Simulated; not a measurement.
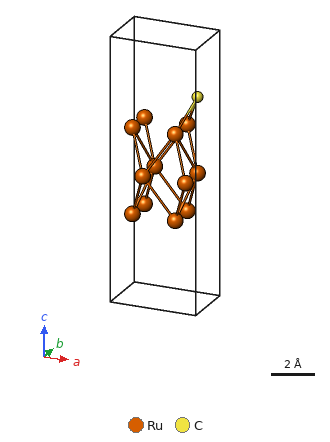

Figure 1. The structure as given in the input (ball-and-stick view of the cell of the calculation, with the vacuum cut short, seen slightly off an axis). An atom can appear more than once, as a periodic image.

## Geometry relaxation, with input and output: Ru$_{12}$C (part 1 of 3)

The run: geometry relaxation of Ru$_{12}$C (slab, 13 atoms in the cell). Method and program: DFT PBE, scalar-relativistic, plane waves, PAW, no spin polarisation.

The structure derives from an entry of the Crystallography Open Database. The input holds or restrains some coordinates. Forces given for the steps count only the free coordinates.

**Input file**
```yaml
crystal:
  lattice:
    - [5.4400501822, 0.0, 0.0]
    - [-2.7200250911, 4.7112216557, 0.0]
    - [0.0, 0.0, 23.2967694962]
  atoms:
    - { symbol: Ru, position: [0.1666666667, 0.3333333333, 0.3648574538] }
    - { symbol: Ru, position: [0.1666666667, 0.8333333333, 0.3648574538] }
    - { symbol: Ru, position: [0.6666666667, 0.3333333333, 0.3648574538] }
    - { symbol: Ru, position: [0.6666666667, 0.8333333333, 0.3648574538] }
    - { symbol: Ru, position: [0.3333333333, 0.1666666667, 0.4538145952] }
    - { symbol: Ru, position: [0.3333333333, 0.6666666667, 0.4538145952] }
    - { symbol: Ru, position: [0.8333333333, 0.1666666667, 0.4538145952] }
    - { symbol: Ru, position: [0.8333333333, 0.6666666667, 0.4538145952] }
    - { symbol: Ru, position: [0.1666666667, 0.3333333333, 0.5427689711] }
    - { symbol: Ru, position: [0.1666666667, 0.8333333333, 0.5427689711] }
    - { symbol: Ru, position: [0.6666666667, 0.3333333333, 0.5427689711] }
    - { symbol: Ru, position: [0.6666666667, 0.8333333333, 0.5427689711] }
    - { symbol: C, position: [0.8333333333, 0.6666666667, 0.6105895331] }
basis:
  ecutwfc: 420
kpoints:
  mp_grid: { grid: [6, 6, 1] }
hamiltonian:
  xc: pbe
scf:
  occupations: { method: gaussian, width: 0.1 }
output:
  forces: true
  eigenvalues: true
  write_density: true
  write_potential: true
  elf: true
  volumetric_format: npy
relax:
  adjacent_minimum: "off"
  f_tol: 0.03
  max_steps: 70
  constraints: [{ sites: [0, 1, 2, 3] }]
efield:
  axis: 3
  dipole_correction: true
```

Machine: 2 threads of AMD EPYC (Zen 3), 189 GiB of memory available, shared host.

Launched with:
```bash
dft run input.yaml --threads 2 --pin off --max-ram 5120MiB --backend cpu --events-out ev --progress --plain --runs-dir out
```

**The program's output**
```
Engine: dft, x86_64-unknown-linux-gnu
Pseudopotentials: kind: paw
Pseudopotential: Ru, paw, valence charge 16, recommended cutoff 420 eV (normal), Ru.paw
Pseudopotential: C, paw, valence charge 4, recommended cutoff 420 eV (normal), C.paw
Functional definition: PBE
  parameter kappa = 0.804
  parameter beta = 0.06672455060314922
  exchange = pbe_x(kappa = kappa, mu = beta*pi^2/3)
  correlation = pbe_c(beta = beta)
Crystal: 13 atoms, lattice volume = 597.079 Å³
Basis set: ecut = 420 eV, 11567 PW (Γ), exchange–correlation on 80×80×320 points (8 copies of the dense FFT grid, shifted against one another)
Bands: 118, of which v1, the nominal top of the filled ones, is band 98 counted from 1 (97 counted from 0)
Symmetry: 6 space group operations
Space group: P3m1 (ITA 156), of the structure as read, at distance tolerance 8.4e-5 Å
k-points: 7 of 36 (time reversal used)
Non-local potential: Ru, projectors of the file, l = 0: 3, l = 1: 2, l = 2: 2, l = 3: 1
Non-local potential: C, projectors of the file, l = 0: 2, l = 1: 2, l = 2: 1
PAW form: soft (Blöchl's): semilocal exchange-correlation on the pseudo side does not see the compensation charge
PAW one-centre angular grid: Ru, 590 points (default); XC on 64 Gauss nodes
PAW one-centre angular grid: C, 110 points (default); XC on 64 Gauss nodes
Initial density: superposition of atomic densities (neutral atoms: chi_scale 0, normalization atom), corrected by the library's trained network
Initial wavefunctions: pseudopotential atomic-orbital guess
Functional: x = pbe(κ = 0.804, μ = 0.2195149727645171), c = pbe(β = 0.06672455060314922)
SCF iter   1: F=—  HF=-70785.225092 eV  |F-HF|=—  |Δ(HF+E_count)|=         —  Δρ=8.80e-3  dr2=1.28e0  ethr=1.77e-3  p=-0.144 e·Å  D=-4.37e-2 V/Å  ΔV_dip=1.02 eV  dr2_dipole=1.07e-4  V_vac-E_F(+/−)=5.62/4.60 eV  ⟨swp⟩=9.0  Hψ=3768  notcnv=0
efield: sawtooth ramp at fractional position 0.9377 (placed from the atoms, in the widest stretch of the axis that holds none; the zero of the levels goes with the place), width 0.1000; the density the first Hamiltonian is built on has a dipole p = -0.144 e·Å; the dipole correction subtracts the counter field D = -4.37e-2 V/Å, which shifts the + side's vacuum level by +1.02 eV against the − side's; the planar-averaged density in the ramp window peaks in size at 1.6e-5 e/Å³
preconditioner: auto → LDOS  [metal: Δε(μ)=0.095 eV  Ē_g=4.402 eV  σ=0.100 eV  W_gap=0.50  n_scr=94 (ndim 8)  ℏωp=15.2 eV  f_vac=0.645  D(μ)=7.22/eV (n_scr^D=40)  β→1.0]
SCF iter   2: F=—  HF=-70785.256417 eV  |F-HF|=—  |Δ(HF+E_count)|=   3.13e-2  Δρ=9.41e-3  dr2=1.54e0  ethr=6.52e-4  p=-0.133 e·Å  D=-4.03e-2 V/Å  ΔV_dip=0.94 eV  dr2_dipole=8.40e-4  V_vac-E_F(+/−)=5.98/5.04 eV  ⟨swp⟩=2.4  Hψ=1376  notcnv=0  defer=57
SCF iter   3: F=—  HF=-70785.162451 eV  |F-HF|=—  |Δ(HF+E_count)|=   9.40e-2  Δρ=1.38e-3  dr2=2.28e-2  ethr=6.52e-4  p=-0.130 e·Å  D=-3.95e-2 V/Å  ΔV_dip=0.92 eV  dr2_dipole=5.33e-4  V_vac-E_F(+/−)=5.91/4.99 eV  ⟨swp⟩=2.1  Hψ=968  notcnv=0  defer=57
SCF iter   4: F=—  HF=-70785.163996 eV  |F-HF|=—  |Δ(HF+E_count)|=   1.54e-3  Δρ=4.44e-4  dr2=4.60e-3  ethr=1.16e-5  p=-0.129 e·Å  D=-3.92e-2 V/Å  ΔV_dip=0.91 eV  dr2_dipole=5.96e-4  V_vac-E_F(+/−)=5.94/5.02 eV  ⟨swp⟩=2.4  Hψ=1203  notcnv=0  defer=57
SCF iter   5: F=—  HF=-70785.164482 eV  |F-HF|=—  |Δ(HF+E_count)|=   4.86e-4  Δρ=1.35e-4  dr2=2.92e-4  ethr=2.34e-6  p=-0.128 e·Å  D=-3.87e-2 V/Å  ΔV_dip=0.90 eV  dr2_dipole=1.29e-5  V_vac-E_F(+/−)=5.95/5.05 eV  ⟨swp⟩=1.9  Hψ=897  notcnv=0  defer=24
SCF iter   6: F=—  HF=-70785.164538 eV  |F-HF|=—  |Δ(HF+E_count)|=   5.53e-5  Δρ=6.29e-5  dr2=4.04e-5  ethr=1.49e-7  p=-0.127 e·Å  D=-3.84e-2 V/Å  ΔV_dip=0.89 eV  dr2_dipole=3.60e-6  V_vac-E_F(+/−)=5.95/5.06 eV  ⟨swp⟩=2.3  Hψ=1234  notcnv=0  defer=24
SCF iter   7: F=-70785.164544 eV  HF=-70785.164547 eV  |F-HF|=2.87e-6  |Δ(HF+E_count)|=   9.58e-6  Δρ=2.49e-5  dr2=7.51e-6  ethr=1.15e-8  p=-0.127 e·Å  D=-3.84e-2 V/Å  ΔV_dip=0.89 eV  dr2_dipole=6.99e-8  V_vac-E_F(+/−)=5.95/5.06 eV  ⟨swp⟩=22.7  Hψ=9661  notcnv=0
SCF 1 converged in 7 iterations: F = -70785.164544 eV  dr2 = 7.51e-6
  greatest PAW one-centre occupation: 0.998 electrons in one spin orbital (limit 2), on the Ru atom at site 8 (counted from 0), in its partial waves of l = 0
relax step   1: F+E_penalty+E_count = -70785.16454431 eV  Δ(F+E_penalty+E_count) = +0.000e0 eV  max|allowed force component| = 4.503e0 eV/Å  Δτ_max = 0.0000 Å  (7 SCF iters, dr2 threshold 2.25e-5 eV, accepted)
Initial density: handed on by an earlier stage of this run
Initial wavefunctions: those handed on with the density
iter 1 solved again at ethr=3.56e-4 eV; its pass at ethr=3.10e-3 eV (dr2=6.98e-1 eV) is discarded
SCF iter   1: F=—  HF=-70786.205126 eV  |F-HF|=—  |Δ(HF+E_count)|=         —  Δρ=7.23e-3  dr2=7.26e-1  ethr=3.56e-4  p=-0.127 e·Å  D=-3.84e-2 V/Å  ΔV_dip=0.89 eV  dr2_dipole=9.64e-2  V_vac-E_F(+/−)=5.96/5.06 eV  ⟨swp⟩=2.1  Hψ=2747  notcnv=0  defer=44
efield: sawtooth ramp at fractional position 0.9377 (handed on by an earlier solve), width 0.1000; the density the first Hamiltonian is built on has a dipole p = -0.127 e·Å; the dipole correction subtracts the counter field D = -3.84e-2 V/Å, which shifts the + side's vacuum level by +0.89 eV against the − side's; the planar-averaged density in the ramp window peaks in size at 2.2e-6 e/Å³
preconditioner: auto → LDOS  [insulator: Δε(μ)=0.117 eV  Ē_g=4.460 eV  σ=0.100 eV  W_gap=0.59  n_scr=94 (ndim 8)  ℏωp=15.2 eV  f_vac=0.644  D(μ)=7.89/eV (n_scr^D=40)  ε∞_Penn≈12.6  β→1.0]
SCF iter   2: F=—  HF=-70786.152394 eV  |F-HF|=—  |Δ(HF+E_count)|=   5.27e-2  Δρ=4.44e-3  dr2=2.88e-1  ethr=3.56e-4  p=-0.097 e·Å  D=-2.95e-2 V/Å  ΔV_dip=0.69 eV  dr2_dipole=2.95e-2  V_vac-E_F(+/−)=5.71/5.02 eV  ⟨swp⟩=2.7  Hψ=1221  notcnv=0  defer=44
SCF iter   3: F=—  HF=-70786.127375 eV  |F-HF|=—  |Δ(HF+E_count)|=   2.50e-2  Δρ=1.52e-3  dr2=3.02e-2  ethr=1.47e-4  p=-0.101 e·Å  D=-3.05e-2 V/Å  ΔV_dip=0.71 eV  dr2_dipole=1.95e-3  V_vac-E_F(+/−)=5.76/5.05 eV  ⟨swp⟩=2.0  Hψ=1241  notcnv=0  defer=44
SCF iter   4: F=—  HF=-70786.123563 eV  |F-HF|=—  |Δ(HF+E_count)|=   3.81e-3  Δρ=2.58e-4  dr2=1.18e-3  ethr=1.54e-5  p=-0.099 e·Å  D=-3.01e-2 V/Å  ΔV_dip=0.70 eV  dr2_dipole=8.97e-5  V_vac-E_F(+/−)=5.74/5.04 eV  ⟨swp⟩=3.0  Hψ=1326  notcnv=0  defer=44
SCF iter   5: F=—  HF=-70786.123630 eV  |F-HF|=—  |Δ(HF+E_count)|=   6.71e-5  Δρ=1.19e-4  dr2=2.68e-4  ethr=6.00e-7  p=-0.097 e·Å  D=-2.95e-2 V/Å  ΔV_dip=0.69 eV  dr2_dipole=2.66e-5  V_vac-E_F(+/−)=5.73/5.04 eV  ⟨swp⟩=2.3  Hψ=1185  notcnv=0  defer=44
SCF iter   6: F=-70786.123649 eV  HF=-70786.123643 eV  |F-HF|=5.85e-6  |Δ(HF+E_count)|=   1.28e-5  Δρ=4.16e-5  dr2=1.27e-5  ethr=5.10e-8  p=-0.097 e·Å  D=-2.94e-2 V/Å  ΔV_dip=0.68 eV  dr2_dipole=8.14e-7  V_vac-E_F(+/−)=5.73/5.04 eV  ⟨swp⟩=21.9  Hψ=9209  notcnv=0
SCF 2 converged in 6 iterations: F = -70786.123649 eV  dr2 = 1.27e-5
relax step   2: F+E_penalty+E_count = -70786.12364881 eV  Δ(F+E_penalty+E_count) = -9.591e-1 eV  max|allowed force component| = 2.813e0 eV/Å  Δτ_max = 0.1991 Å  (6 SCF iters, dr2 threshold 1.00e-4 eV, accepted)
SCF iter   1: F=—  HF=-70786.552387 eV  |F-HF|=—  |Δ(HF+E_count)|=         —  Δρ=6.06e-3  dr2=4.14e-1  ethr=3.07e-3  p=-0.097 e·Å  D=-2.94e-2 V/Å  ΔV_dip=0.68 eV  dr2_dipole=3.36e-2  V_vac-E_F(+/−)=5.71/5.03 eV  ⟨swp⟩=3.0  Hψ=1591  notcnv=0  defer=39
efield: sawtooth ramp at fractional position 0.9377 (handed on by an earlier solve), width 0.1000; the density the first Hamiltonian is built on has a dipole p = -0.097 e·Å; the dipole correction subtracts the counter field D = -2.94e-2 V/Å, which shifts the + side's vacuum level by +0.68 eV against the − side's; the planar-averaged density in the ramp window peaks in size at 1.8e-6 e/Å³
preconditioner: auto → LDOS  [metal: Δε(μ)=0.097 eV  Ē_g=4.537 eV  σ=0.100 eV  W_gap=0.47  n_scr=94 (ndim 8)  ℏωp=15.2 eV  f_vac=0.646  D(μ)=10.17/eV (n_scr^D=66)  β→1.0]
SCF iter   2: F=—  HF=-70786.515603 eV  |F-HF|=—  |Δ(HF+E_count)|=   3.68e-2  Δρ=4.01e-3  dr2=1.83e-1  ethr=2.11e-4  p=-0.064 e·Å  D=-1.95e-2 V/Å  ΔV_dip=0.45 eV  dr2_dipole=6.62e-3  V_vac-E_F(+/−)=5.45/4.99 eV  ⟨swp⟩=3.0  Hψ=1538  notcnv=0  defer=45
SCF iter   3: F=—  HF=-70786.483682 eV  |F-HF|=—  |Δ(HF+E_count)|=   3.19e-2  Δρ=1.06e-3  dr2=1.47e-2  ethr=9.36e-5  p=-0.071 e·Å  D=-2.15e-2 V/Å  ΔV_dip=0.50 eV  dr2_dipole=6.36e-6  V_vac-E_F(+/−)=5.51/5.01 eV  ⟨swp⟩=2.9  Hψ=1277  notcnv=0  defer=45
SCF iter   4: F=—  HF=-70786.480455 eV  |F-HF|=—  |Δ(HF+E_count)|=   3.23e-3  Δρ=2.66e-4  dr2=6.29e-4  ethr=7.52e-6  p=-0.069 e·Å  D=-2.09e-2 V/Å  ΔV_dip=0.49 eV  dr2_dipole=1.08e-5  V_vac-E_F(+/−)=5.49/5.00 eV  ⟨swp⟩=3.0  Hψ=1494  notcnv=0  defer=42
SCF iter   5: F=—  HF=-70786.480671 eV  |F-HF|=—  |Δ(HF+E_count)|=   2.16e-4  Δρ=1.11e-4  dr2=1.67e-4  ethr=3.21e-7  p=-0.066 e·Å  D=-2.00e-2 V/Å  ΔV_dip=0.47 eV  dr2_dipole=2.01e-5  V_vac-E_F(+/−)=5.47/5.00 eV  ⟨swp⟩=2.4  Hψ=1333  notcnv=0  defer=42
SCF iter   6: F=-70786.480680 eV  HF=-70786.480680 eV  |F-HF|=1.92e-7  |Δ(HF+E_count)|=   8.41e-6  Δρ=3.69e-5  dr2=1.10e-5  ethr=5.10e-8  p=-0.065 e·Å  D=-1.98e-2 V/Å  ΔV_dip=0.46 eV  dr2_dipole=2.24e-6  V_vac-E_F(+/−)=5.46/5.00 eV  ⟨swp⟩=21.1  Hψ=9136  notcnv=0
SCF 3 converged in 6 iterations: F = -70786.480680 eV  dr2 = 1.10e-5
relax step   3: F+E_penalty+E_count = -70786.48067978 eV  Δ(F+E_penalty+E_count) = -3.570e-1 eV  max|allowed force component| = 5.524e-1 eV/Å  Δτ_max = 0.1948 Å  (6 SCF iters, dr2 threshold 1.00e-4 eV, accepted)
SCF iter   1: F=—  HF=-70786.546789 eV  |F-HF|=—  |Δ(HF+E_count)|=         —  Δρ=3.96e-3  dr2=9.63e-2  ethr=8.60e-4  p=-0.065 e·Å  D=-1.98e-2 V/Å  ΔV_dip=0.46 eV  dr2_dipole=1.46e-3  V_vac-E_F(+/−)=5.46/5.00 eV  ⟨swp⟩=3.7  Hψ=1587  notcnv=0  defer=44
efield: sawtooth ramp at fractional position 0.9377 (handed on by an earlier solve), width 0.1000; the density the first Hamiltonian is built on has a dipole p = -0.065 e·Å; the dipole correction subtracts the counter field D = -1.98e-2 V/Å, which shifts the + side's vacuum level by +0.46 eV against the − side's; the planar-averaged density in the ramp window peaks in size at 2.0e-6 e/Å³
preconditioner: auto → LDOS  [metal: Δε(μ)=0.054 eV  Ē_g=4.573 eV  σ=0.100 eV  W_gap=0.28  n_scr=94 (ndim 8)  ℏωp=15.2 eV  f_vac=0.648  D(μ)=12.69/eV (n_scr^D=80)  β→1.0]
SCF iter   2: F=—  HF=-70786.532870 eV  |F-HF|=—  |Δ(HF+E_count)|=   1.39e-2  Δρ=1.85e-3  dr2=2.88e-2  ethr=4.92e-5  p=-0.062 e·Å  D=-1.87e-2 V/Å  ΔV_dip=0.43 eV  dr2_dipole=6.07e-4  V_vac-E_F(+/−)=5.39/4.96 eV  ⟨swp⟩=3.6  Hψ=1713  notcnv=0  defer=43
SCF iter   3: F=—  HF=-70786.528388 eV  |F-HF|=—  |Δ(HF+E_count)|=   4.48e-3  Δρ=6.18e-4  dr2=2.84e-3  ethr=1.47e-5  p=-0.062 e·Å  D=-1.86e-2 V/Å  ΔV_dip=0.43 eV  dr2_dipole=1.23e-4  V_vac-E_F(+/−)=5.40/4.97 eV  ⟨swp⟩=2.4  Hψ=1209  notcnv=0  defer=43
SCF iter   4: F=—  HF=-70786.528463 eV  |F-HF|=—  |Δ(HF+E_count)|=   7.46e-5  Δρ=1.60e-4  dr2=2.75e-4  ethr=1.45e-6  p=-0.062 e·Å  D=-1.88e-2 V/Å  ΔV_dip=0.44 eV  dr2_dipole=1.08e-6  V_vac-E_F(+/−)=5.40/4.96 eV  ⟨swp⟩=3.4  Hψ=1638  notcnv=0  defer=43
SCF iter   5: F=-70786.528427 eV  HF=-70786.528430 eV  |F-HF|=3.09e-6  |Δ(HF+E_count)|=   3.28e-5  Δρ=4.12e-5  dr2=1.87e-5  ethr=9.73e-9  p=-0.062 e·Å  D=-1.87e-2 V/Å  ΔV_dip=0.44 eV  dr2_dipole=1.53e-6  V_vac-E_F(+/−)=5.40/4.96 eV  ⟨swp⟩=21.6  Hψ=9479  notcnv=0
SCF 4 converged in 5 iterations: F = -70786.528427 eV  dr2 = 1.87e-5
relax step   4: F+E_penalty+E_count = -70786.52842721 eV  Δ(F+E_penalty+E_count) = -4.775e-2 eV  max|allowed force component| = 2.016e-1 eV/Å  Δτ_max = 0.0893 Å  (5 SCF iters, dr2 threshold 1.91e-5 eV, accepted)
```

Timing: the PBE relaxation behind this (13 atoms in its input) needed 6 min (wall time) on 2 threads of AMD EPYC (Zen 3). The machine was shared, and the program was a development build.
